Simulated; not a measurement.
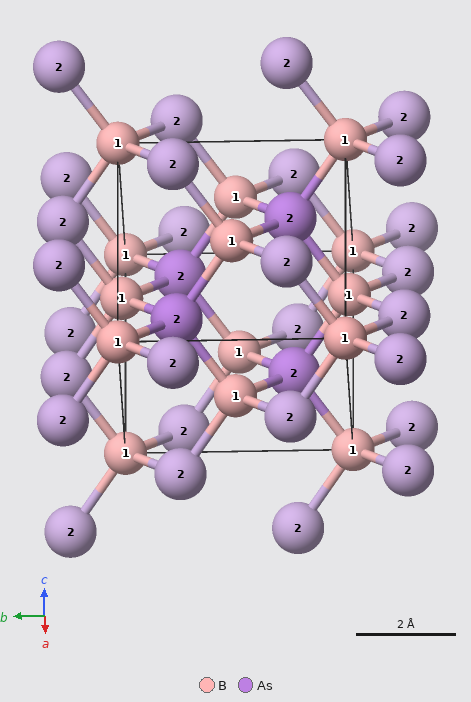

Figure 1. The input geometry (ball-and-stick view of the cell 4 times as large as that of the calculation, set on its symmetry axes, seen at an oblique angle; neighbours outside the cell are drawn fainter; atoms are numbered from 1 in the order of the input).

**Run report: BAs, geometry relaxation**

System: BAs (F-43m, 2 atoms in the cell).
Method: DFT PBE, scalar-relativistic, plane waves, PAW, no spin polarisation.

The structure derives from an entry of the Crystallography Open Database. Figures and captions count atoms from 1; the log counts them from 0 in places.

The input
```yaml
crystal:
  lattice:
    - [0.0, 2.3126248191, 2.3126248191]
    - [2.3126248191, 0.0, 2.3126248191]
    - [2.3126248191, 2.3126248191, 0.0]
  atoms:
    - { symbol: B, position: [0.0, 0.0, 0.0] }
    - { symbol: As, position: [0.25, 0.25, 0.25] }
basis:
  ecutwfc: 420
kpoints:
  mp_grid: { grid: [10, 10, 10] }
hamiltonian:
  xc: pbe
scf:
  occupations: { method: fixed }
output:
  forces: true
  stress: true
  eigenvalues: true
  write_density: true
  write_potential: true
  elf: true
  volumetric_format: npy
relax:
  adjacent_minimum: "off"
  f_tol: 0.002
  max_steps: 60
  cell: { stress_tol: 0.02, p_target: 19.4 }
```

Hardware: 1 thread of Intel Xeon @ 2.70GHz, 189 GiB of memory available, shared host.

Launch command:
```bash
dft run input.yaml --threads 1 --pin off --max-ram 2560MiB --backend cpu --events-out ev --progress --plain --runs-dir out
```

Output
```
Engine: dft, x86_64-unknown-linux-gnu
Pseudopotentials: kind: paw
Pseudopotential: B, paw, valence charge 3, recommended cutoff 420 eV (normal), B.paw
Pseudopotential: As, paw, valence charge 15, recommended cutoff 420 eV (normal), As.paw
Functional definition: PBE
  parameter kappa = 0.804
  parameter beta = 0.06672455060314922
  exchange = pbe_x(kappa = kappa, mu = beta*pi^2/3)
  correlation = pbe_c(beta = beta)
Crystal: 2 atoms, lattice volume = 24.737 Å³
Basis set: ecut = 420 eV, 531 PW (Γ), exchange–correlation on 48×48×48 points (8 copies of the dense FFT grid, shifted against one another)
Bands: 13, of which v1, the nominal top of the filled ones, is band 9 counted from 1 (8 counted from 0)
Symmetry: 24 space group operations
Space group: F-43m (ITA 216), of the structure as read, at distance tolerance 2.9e-5 Å
k-points: 47 of 1000 (time reversal used)
Non-local potential: B, projectors of the file, l = 0: 2, l = 1: 2, l = 2: 1
Non-local potential: As, projectors of the file, l = 0: 2, l = 1: 2, l = 2: 3, l = 3: 1
PAW form: soft (Blöchl's): semilocal exchange-correlation on the pseudo side does not see the compensation charge
PAW one-centre angular grid: B, 110 points (default); XC on 64 Gauss nodes
PAW one-centre angular grid: As, 590 points (default); XC on 64 Gauss nodes
Initial density: superposition of atomic densities (neutral atoms: chi_scale 0, normalization atom), corrected by the library's trained network
Initial wavefunctions: pseudopotential atomic-orbital guess
Functional: x = pbe(κ = 0.804, μ = 0.2195149727645171), c = pbe(β = 0.06672455060314922)
SCF iter   1: F=—  HF=-5011.935216 eV  |F-HF|=—  |Δ(HF+E_count)|=         —  Δρ=1.15e-3  dr2=2.56e-4  ethr=1.77e-3  ⟨swp⟩=4.3  Hψ=3069  notcnv=0  defer=74
preconditioner: auto → none  [insulator: Δε(μ)=1.083 eV  Ē_g=13.204 eV  n_scr=8 (ndim 8)  ℏωp=21.1 eV  f_vac=0.000  ε∞_Penn≈3.6]
SCF iter   2: F=—  HF=-5011.935258 eV  |F-HF|=—  |Δ(HF+E_count)|=   4.23e-5  Δρ=6.60e-4  dr2=6.75e-5  ethr=1.42e-6  ⟨swp⟩=2.0  Hψ=1511  notcnv=0  defer=87
SCF iter   3: F=—  HF=-5011.935280 eV  |F-HF|=—  |Δ(HF+E_count)|=   2.19e-5  Δρ=3.52e-4  dr2=1.51e-5  ethr=3.75e-7  ⟨swp⟩=2.0  Hψ=1129  notcnv=0  defer=76
SCF iter   4: F=—  HF=-5011.935311 eV  |F-HF|=—  |Δ(HF+E_count)|=   3.11e-5  Δρ=8.48e-5  dr2=1.57e-6  ethr=8.37e-8  ⟨swp⟩=2.0  Hψ=1015  notcnv=0  defer=87
SCF iter   5: F=—  HF=-5011.935312 eV  |F-HF|=—  |Δ(HF+E_count)|=   7.44e-7  Δρ=3.39e-5  dr2=3.46e-7  ethr=8.73e-9  ⟨swp⟩=2.0  Hψ=1034  notcnv=0  defer=87
SCF iter   6: F=-5011.935312 eV  HF=-5011.935312 eV  |F-HF|=3.11e-8  |Δ(HF+E_count)|=   1.76e-7  Δρ=1.01e-5  dr2=1.65e-8  ethr=5.56e-10  ⟨swp⟩=9.6  Hψ=4358  notcnv=0
SCF 1 converged in 6 iterations: F = -5011.935312 eV  dr2 = 1.65e-8
  greatest PAW one-centre occupation: 0.999 electrons in one spin orbital (limit 2), on the As atom at site 1 (counted from 0), in its partial waves of l = 2
relax step   1: F+E_penalty+E_count = -5011.93531160 eV  Δ(F+E_penalty+E_count) = +0.000e0 eV  max|allowed force component| = 2.313e-16 eV/Å  Δτ_max = 0.0000 Å  P = +19.541 GPa  Ω = 24.737 Å³  (6 SCF iters, dr2 threshold 1.00e-7 eV, accepted)
Crystal: 2 atoms, lattice volume = 24.751 Å³
Initial density: handed on by an earlier stage of this run
Initial wavefunctions: those handed on with the density
iter 1 solved again at ethr=1.91e-8 eV; its pass at ethr=3.10e-3 eV (dr2=3.43e-6 eV) is discarded
SCF iter   1: F=—  HF=-5011.936970 eV  |F-HF|=—  |Δ(HF+E_count)|=         —  Δρ=9.85e-5  dr2=3.36e-6  ethr=1.91e-8  ⟨swp⟩=1.5  Hψ=3152  notcnv=0
preconditioner: auto → none  [insulator: Δε(μ)=1.082 eV  Ē_g=13.198 eV  n_scr=8 (ndim 8)  ℏωp=21.1 eV  f_vac=0.000  ε∞_Penn≈3.6]
SCF iter   2: F=—  HF=-5011.936970 eV  |F-HF|=—  |Δ(HF+E_count)|=   1.32e-7  Δρ=2.24e-5  dr2=1.26e-7  ethr=1.87e-8  ⟨swp⟩=2.0  Hψ=759  notcnv=0
SCF iter   3: F=-5011.936970 eV  HF=-5011.936970 eV  |F-HF|=1.23e-10  |Δ(HF+E_count)|=   2.46e-8  Δρ=9.21e-6  dr2=1.87e-8  ethr=2.74e-10  ⟨swp⟩=8.5  Hψ=4214  notcnv=0
SCF 2 converged in 3 iterations: F = -5011.936970 eV  dr2 = 1.87e-8
relax step   2: F+E_penalty+E_count = -5011.93696975 eV  Δ(F+E_penalty+E_count) = -1.658e-3 eV  max|allowed force component| = 4.857e-17 eV/Å  Δτ_max = 0.0000 Å  P = +19.425 GPa  Ω = 24.751 Å³  energy of the carried Pulay correction = -1.025e-5 eV  (3 SCF iters, dr2 threshold 4.94e-8 eV, accepted)
Crystal: 2 atoms, lattice volume = 24.754 Å³
iter 1 solved again at ethr=1.31e-9 eV; its pass at ethr=3.10e-3 eV (dr2=2.36e-7 eV) is discarded
SCF iter   1: F=—  HF=-5011.937334 eV  |F-HF|=—  |Δ(HF+E_count)|=         —  Δρ=2.63e-5  dr2=2.33e-7  ethr=1.31e-9  ⟨swp⟩=1.1  Hψ=3104  notcnv=0
preconditioner: auto → none  [insulator: Δε(μ)=1.082 eV  Ē_g=13.197 eV  n_scr=8 (ndim 8)  ℏωp=21.1 eV  f_vac=0.000  ε∞_Penn≈3.6]
SCF iter   2: F=—  HF=-5011.937335 eV  |F-HF|=—  |Δ(HF+E_count)|=   1.13e-6  Δρ=8.44e-6  dr2=1.70e-8  ethr=1.29e-9  ⟨swp⟩=2.0  Hψ=751  notcnv=0
SCF iter   3: F=—  HF=-5011.937335 eV  |F-HF|=—  |Δ(HF+E_count)|=  7.75e-10  Δρ=3.41e-6  dr2=2.54e-9  ethr=8.99e-12  ⟨swp⟩=6.8  Hψ=3436  notcnv=0
SCF iter   4: F=-5011.937335 eV  HF=-5011.937335 eV  |F-HF|=5.46e-12  |Δ(HF+E_count)|=  9.46e-10  Δρ=5.56e-7  dr2=5.42e-11  ethr=8.99e-12  ⟨swp⟩=6.3  Hψ=2838  notcnv=0
SCF 3 converged in 4 iterations: F = -5011.937335 eV  dr2 = 5.42e-11
relax step   3: F+E_penalty+E_count = -5011.93733533 eV  Δ(F+E_penalty+E_count) = -3.656e-4 eV  max|allowed force component| = 7.401e-17 eV/Å  Δτ_max = 0.0000 Å  P = +19.400 GPa  Ω = 24.754 Å³  energy of the carried Pulay correction = -1.252e-5 eV  (4 SCF iters, dr2 threshold 1.62e-9 eV, accepted)
Initial wavefunctions: pseudopotential atomic-orbital guess (no wavefunctions were taken with the density)
iter 1 solved again at ethr=8.92e-8 eV; its pass at ethr=3.10e-3 eV (dr2=1.61e-5 eV) is discarded
SCF iter   1: F=—  HF=-5011.937356 eV  |F-HF|=—  |Δ(HF+E_count)|=         —  Δρ=2.49e-6  dr2=2.15e-10  ethr=8.92e-8  ⟨swp⟩=2.0  Hψ=4557  notcnv=0  defer=87
eigensolver tolerance schedule: the retry pair's looser diagonalisation over-reported the residual by 74610.26 of it (diagonalisation noise at an unbounded share of the residual, at the tolerance the schedule requests for it); recorded, not acted on — ethr = c·dr2/N_el stays at c = 1.0e-1
SCF iter   2: F=—  HF=-5011.937357 eV  |F-HF|=—  |Δ(HF+E_count)|=   1.25e-6  Δρ=1.25e-6  dr2=6.48e-11  ethr=1.20e-12  ⟨swp⟩=3.3  Hψ=1359  notcnv=0  defer=8
SCF iter   3: F=-5011.937357 eV  HF=-5011.937357 eV  |F-HF|=6.37e-12  |Δ(HF+E_count)|=  2.98e-10  Δρ=2.25e-7  dr2=2.94e-12  ethr=1.00e-12  ⟨swp⟩=5.0  Hψ=3547  notcnv=0
SCF 4 converged in 3 iterations: F = -5011.937357 eV  dr2 = 2.94e-12
relax step   4: F+E_penalty+E_count = -5011.93735701 eV  Δ(F+E_penalty+E_count) = -2.168e-5 eV  max|allowed force component| = 4.915e-17 eV/Å  Δτ_max = 0.0000 Å  P = +19.400 GPa  Ω = 24.754 Å³  stress off target by 3.80e-4 GPa  SCF on the basis re-selected at this cell (its energy is not comparable with the rows above)  (3 SCF iters)
```

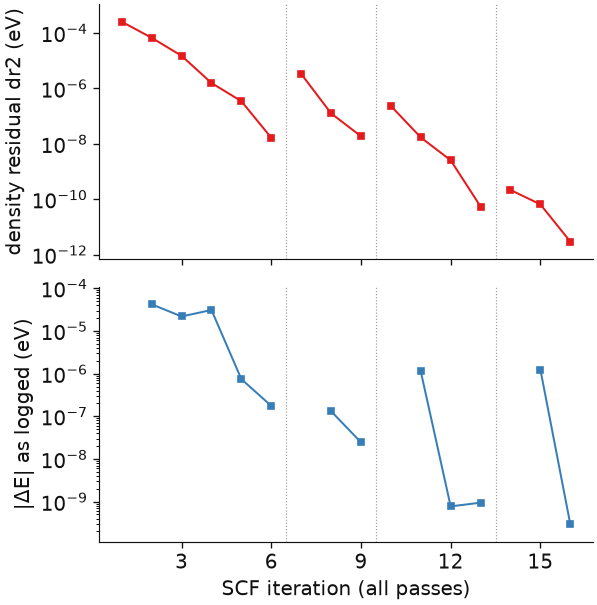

Figure 2. Convergence of the self-consistent field: density residual dr2 and size of the energy change against the SCF iteration. The dotted lines part the SCF passes of the relaxation: geometry steps, rejected trials and re-solves on a re-selected basis. The passes take 6, 3, 4 and 3 iterations.

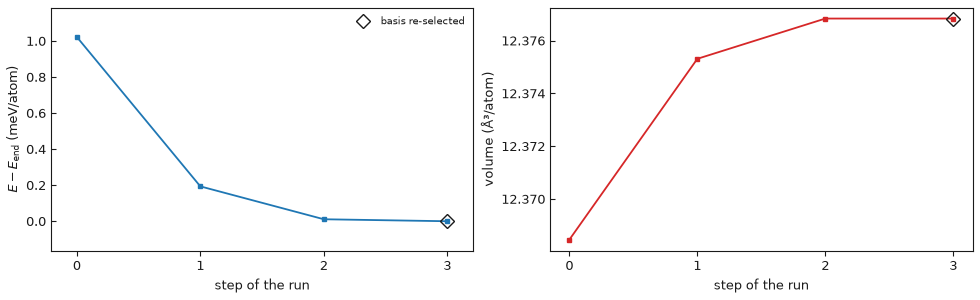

Figure 3. Progress of the relaxation, step by step (the first geometry is step 0 here and step 1 in the log). The atoms keep their places relative to the cell (all moves are under 0.005 Å). The energy falls by 1.0 meV per atom in 2 geometry steps. With the target pressure of 19.4 GPa, the enthalpy E + pV changes by +0.0 meV per atom. All forces vanish by symmetry, so only the cell relaxes. Pressure: 19.54 GPa at the start and 19.40 GPa at the end. A last SCF at the same geometry on a re-selected plane-wave basis shifts the energy by next to nothing (0.0 meV per atom).

```
basis re-selected at this cell: Δ(F+E_penalty+E_count) = -2.168e-5 eV, ΔP = +0.000 GPa vs the last step (what re-selecting the basis moved, of the pressure what is left beyond the Pulay correction that the steps carried, after the strain that the cell walked since its last selection, with what the two solves' SCF thresholds leave and, on support functions, any second-order correction that the steps lacked; it is no measure of the basis error at this ecutwfc). This SCF's stress stands 3.80e-4 GPa from its target on what of the cell is left free (relax.cell.stress_tol is 2.00e-2 GPa) and its largest allowed force component is 4.92e-17 eV/Å (relax.f_tol is 2.00e-3 eV/Å): within both
SCF converged after 3 iterations
Free energy (F): -5011.937357 eV
Harris-Foulkes:  -5011.937357 eV  (|F-HF|=6.37e-12)
Internal energy: -5011.937357 eV  (E = F + TS)
E sigma→0 (E₀):  -5011.937357 eV
Fermi energy:    12.728714 eV
--- Per-component energies (eV) ---
  E_band       = -186.209611
  E_kinetic    = 156.539723
  E_local      = -1608.590194  (includes V_loc(G=0)·N_el)
  E_nonlocal   = -657.573967
  E_hartree    = 908.082912
  E_xc         = -113.052022
  E_vxc        = -119.794788  (∫ρ·V_xc dr)
  E_paw        = -1915.349924  (= ΣΔE_a)
  E_vpaw       = 227.043778  (= ΣTr[D̂ρ^β])
  E_aug_tail   = 0.000005  (compensation charges beyond the density's cutoff)
  E_ewald      = -1781.993890
  E_smearing   = -0.000000  (= −TS)
  E_closure    = 0.000000  (closes the sum)
  Σ components = -5011.937357   (vs F -5011.937357, Δ=0.00e0)
--- Forces (eV/Å), atoms counted from 1 ---
  atom   1  B      0.00000000    -0.00000000    -0.00000000
  atom   2  As    -0.00000000    -0.00000000    -0.00000000
  max |Σ_I F_I| component: 1.09e-16 eV/Å
--- Stress (GPa, compression-positive) ---
       19.400380      -0.000000      -0.000000
       -0.000000      19.400380       0.000000
       -0.000000       0.000000      19.400380
  P = ⅓ Tr σ = 19.4004 GPa (194.004 kbar)
--- Band table (eV; the first three rows and the last of 47) ---
  k-point 0: bands = ["-23.2271", "-23.2271", "-23.2271", "-23.1953", "-23.1953", "-3.5899", "12.7287", "12.7287", "12.7287", "16.1383", "16.1383", "16.1383", "18.6542"]
  k-point 1: bands = ["-23.2267", "-23.2260", "-23.2260", "-23.1953", "-23.1953", "-3.4108", "11.2664", "12.3932", "12.3932", "16.4566", "16.5785", "16.5785", "19.3428"]
  k-point 2: bands = ["-23.2255", "-23.2233", "-23.2233", "-23.1949", "-23.1949", "-2.8807", "8.7416", "11.7633", "11.7633", "16.4109", "17.3488", "17.3488", "20.7154"]
  k-point 46: bands = ["-23.2247", "-23.2138", "-23.2043", "-23.2001", "-23.1903", "1.2993", "4.1508", "6.7884", "7.0562", "17.3120", "17.8769", "21.1480", "21.1714"]
--- Relaxed structure (3 steps of the walk, 3 accepted, 1 SCFs on fresh bases) ---
  F+E_penalty+E_count = -5011.93735701 eV   max|allowed force component| = 4.915e-17 eV/Å   (the final SCF, on the basis selected at the relaxed cell)
  cell:  # Å, volume = 24.7537 Å³
    - [-1.1082434171547909e-33, 2.313146865286522, 2.313146865286522]
    - [2.313146865286522, 4.3438046580434903e-33, 2.313146865286522]
    - [2.313146865286522, 2.313146865286522, 5.146325753224546e-33]
  atoms:
    - { symbol: B, position: [-8.39729533537662e-34, 5.760128205258342e-34, 9.23008495541397e-34] }
    - { symbol: As, position: [0.25, 0.25, 0.25] }
```

Trajectory as extended XYZ (Å, eV, eV/Å), 4 frames, from step=1 to step=4
```
2
Lattice="0.0000 2.3126 2.3126 2.3126 0.0000 2.3126 2.3126 2.3126 0.0000" Properties=species:S:1:pos:R:3:forces:R:3 step=1 energy=-5011.93531 pressure_GPa=19.54
B     0.0000    0.0000    0.0000    0.0000   0.0000   0.0000
As    1.1563    1.1563    1.1563    0.0000   0.0000   0.0000
2
Lattice="0.0000 2.3131 2.3131 2.3131 0.0000 2.3131 2.3131 2.3131 0.0000" Properties=species:S:1:pos:R:3:forces:R:3 step=2 energy=-5011.93697 pressure_GPa=19.43
B     0.0000    0.0000    0.0000    0.0000   0.0000   0.0000
As    1.1565    1.1565    1.1565    0.0000   0.0000   0.0000
2
Lattice="0.0000 2.3131 2.3131 2.3131 0.0000 2.3131 2.3131 2.3131 0.0000" Properties=species:S:1:pos:R:3:forces:R:3 step=3 energy=-5011.93733 pressure_GPa=19.40
B     0.0000    0.0000    0.0000    0.0000   0.0000   0.0000
As    1.1566    1.1566    1.1566    0.0000   0.0000   0.0000
2
Lattice="0.0000 2.3131 2.3131 2.3131 0.0000 2.3131 2.3131 2.3131 0.0000" Properties=species:S:1:pos:R:3:forces:R:3 step=4 energy=-5011.93736 pressure_GPa=19.40
B     0.0000    0.0000    0.0000    0.0000   0.0000   0.0000
As    1.1566    1.1566    1.1566    0.0000   0.0000   0.0000
```

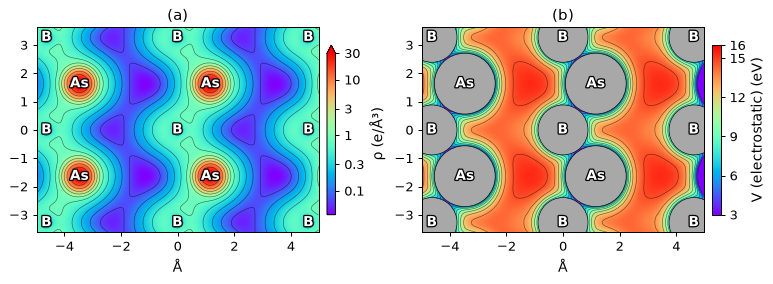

Figure 4. (a) valence charge density (pseudo); (b) electrostatic potential energy of an electron on the (101) plane of the conventional cell. Grey discs, where drawn, cover atomic cores. Atoms in the plane: B and As. B–As (2.00 Å): ρ at the midpoint is about 0.87 e/Å³. Away from the nuclei the density in this plane falls to 0.04 e/Å³ at its lowest. Outside the cores the potential energy rises away from the atoms and is highest about 2.0 Å from the nearest atoms; outside the discs it spans about 12 eV, and its zero is arbitrary. In a PAW calculation such maps are meaningful between the atoms, not at the nuclei.

Summary

- outcome: converged
- space group (tolerance 0.01 Å): F-43m (216)
- electrons treated: 18
- free energy: −5011.9374 eV
- Fermi energy: 12.729 eV
- gap on the k-point mesh: 1.08 eV
- pressure: 19.40 GPa
- final volume: 24.75 Å³
- largest force (length of the vector) at the end: under 0.001 eV/Å
- final cell: a = 3.271 Å, b = 3.271 Å, c = 3.271 Å, α = 60.00°, β = 60.00°, γ = 60.00°
- wall time: 8 s
- peak memory: 0.33 GiB

The cell was relaxed to the target pressure of the input; what is minimised is then the enthalpy E + pV.
